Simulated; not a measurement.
# KCl: thermopower of holes and electrons

Sylvite (KCl) (space group Fm3̄m, No. 225), with a = 6.293 Å. The bands were computed in Quantum ESPRESSO with PBE on 16 × 16 × 16 k-points. The Boltzmann equation is solved for rigid bands with a constant relaxation time τ.

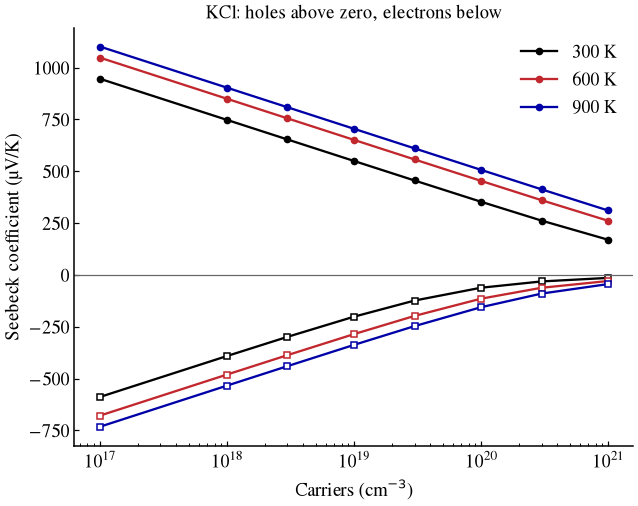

With 10²⁰ carriers per cm³ at 300 K, holes give 353 µV/K and electrons −62 µV/K. The larger value goes with the band edge that holds more states: the density-of-states masses at 300 K are 7.3 m_e for holes and 0.45 m_e for electrons, all valleys counted. From 10²⁰ to 10²¹ cm⁻³ |S| of electrons falls by only 47 µV/K; at the heavier doping the Fermi level lies 0.70 eV inside the band. Heating from 300 to 900 K raises |S| at every doping shown. A crystal with so wide a gap can hardly be doped like this; the curves show what its bands alone would give.

Wall times in the study that this comes from, which may hold more runs than are used here (Quantum ESPRESSO's pw.x, PBE, KCl, 2 atoms), all on 4 MPI ranks of AMD EPYC 7R32 (Zen 2), shared host:

| run | k-mesh | cutoff | dense mesh | runs | wall time |
| --- | --- | --- | --- | --- | --- |
| SCF | 6×6×6 | 74 Ry | – | 7 | 4.4 to 8 s each |
| states at fixed density | 16×16×16 | 74 Ry | 16×16×16 | 1 | 34 s |
| bands at fixed density | – | 74 Ry | – | 7 | 1.8 to 23 s each |
| SCF | 6×6×6 | 45 Ry | – | 1 | 7 s |
| states at fixed density | 16×16×16 | 45 Ry | 16×16×16 | 1 | 13 s |
| bands at fixed density | – | 45 Ry | – | 1 | 9.9 s |

Each time is that of one step. Some steps read the files of earlier runs, which need not all be listed here.

[This study's Quantum ESPRESSO runs used version 7.5.]
